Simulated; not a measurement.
# Neighbours in LaMg₃, shell by shell

LaMg₃ in the cubic space group Fm3̄m, a = 7.428 Å. This is the relaxed structure, by PBEsol.

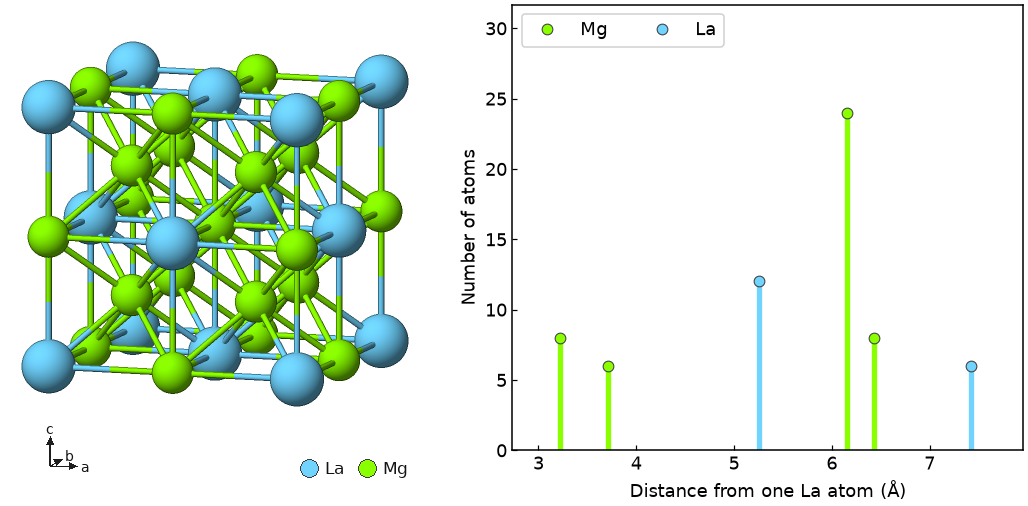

Counting outward from one La, the atoms come in shells: 8 Mg at 3.22 Å, 6 Mg at 3.71 Å, 12 La at 5.25 Å and 24 Mg at 6.16 Å. A pair distribution function has its peaks at these distances, each broadened by the atoms' motion. The nearest other La atoms lie 5.25 Å away, 1.63 times as far as the first shell.

| distance (Å) | element | atoms |
| --- | --- | --- |
| 3.216 | Mg | 8 |
| 3.714 | Mg | 6 |
| 5.252 | La | 12 |
| 6.159 | Mg | 24 |
| 6.433 | Mg | 8 |
| 7.428 | La | 6 |

Run time: 9.2 s on 4 threads of Intel Xeon Platinum 8488C (Sapphire Rapids), shared host (cell relaxation, PBEsol, LaMg3, 4 atoms, k-mesh 10×10×10, cutoff 420 eV).
